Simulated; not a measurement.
# The crystal structure of LiGaI₄

LiGaI₄, monoclinic, space group P2₁/c (No. 14), with a = 7.827 Å, b = 7.091 Å, c = 14.215 Å and β = 92.7°. This is the relaxed structure, by LDA.

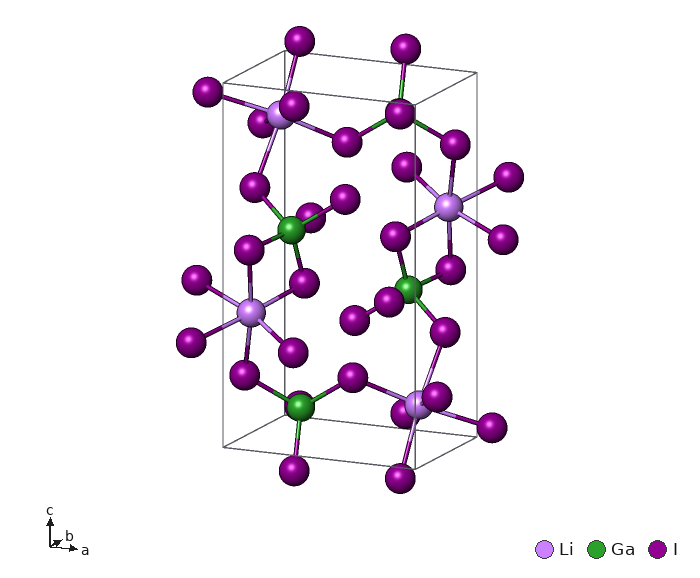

Thin lines mark the conventional cell. Atoms beyond the cell are drawn where they complete the neighbours of those inside.

Around each Li lie six I, at the corners of a distorted octahedron, 2.80–3.01 Å away. Each Ga has four I neighbours, 2.52–2.57 Å away, at the corners of a tetrahedron. The LiI₆ octahedra share edges and corners with one another. No two GaI₄ tetrahedra have an atom in common. Taken together, the bonds run through the whole crystal in three dimensions.

The conventional cell holds 4 formula units in 788.1 Å³, which makes a density of 4.92 g/cm³. The structure is taken as given: this run doesn't tell whether it is the form that the compound takes at room conditions.

Cost of the run (cell relaxation, LDA, LiGaI4, 24 atoms, k-mesh 4×4×2, cutoff 420 eV): 7.4 min of wall time on 4 threads of Arm Neoverse V2, shared host.
